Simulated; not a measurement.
# Magnetic order in a calculation of LiMnO₂

LiMnO₂ in the trigonal space group R3̄m. Collinear spins, PBEsol+U. Red arrows stand for moments up, blue ones for moments down; the arrows' direction in space is only a way to draw them. Other atoms are drawn small. Thin lines mark a cell that repeats in the calculation.

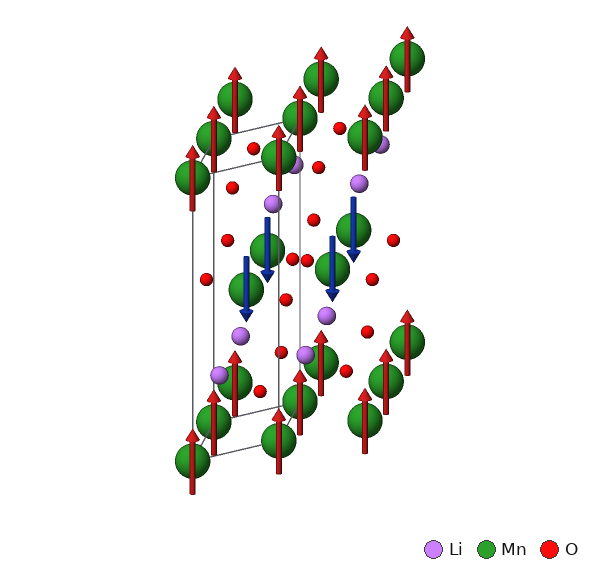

The Mn atoms carry 3.67 μB each, as the program attributes them to the atoms. Counted once each, as many moments point up as down, so the order is antiferromagnetic; the picture shows some atoms more than once. Seen from any one Mn atom, all six Mn at 3.02 Å are parallel; all six Mn at 5.19 Å are antiparallel; all six Mn at 5.23 Å are parallel. One run doesn't tell whether another order has a lower energy.

Run time: 2.9 s on 4 threads of Intel Xeon Platinum 8375C at 2.90GHz (Ice Lake), shared host (SCF, PBEsol+U, spin-polarised, LiMnO2, 8 atoms, k-mesh 5×10×10, cutoff 420 eV).
